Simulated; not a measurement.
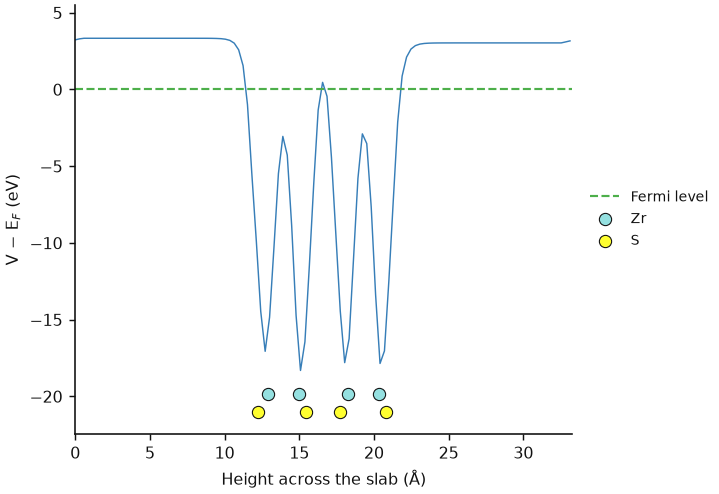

Write a caption with the findings.

Plane-averaged electrostatic potential energy of an electron across the slab; circles at the bottom mark the heights of the atoms. System: ZrS (slab), 8 atoms in the cell. DFT PBE+D3(BJ), scalar-relativistic, plane waves, PAW, no spin polarisation, 10×10×1 k mesh, 420 eV cutoff.

The work function is 3.03 eV at the right face and 3.34 eV at the left. The vacuum levels differ by 0.30 eV, so the slab carries a dipole along its normal. The outermost atoms are 8.6 Å apart, which leaves 24.7 Å of vacuum in a cell 33.3 Å high.

The atoms aren't at rest in this cell (largest force 1.0 eV/Å), so the relaxed material can differ.

Timing: the PBE+D3(BJ) single point behind this (8 atoms in its input) took 3.4 s (wall time) on 4 threads of AMD EPYC 9R45 (Zen 5), with a peak memory of 1 GiB. The host was shared, and the program was a development build.
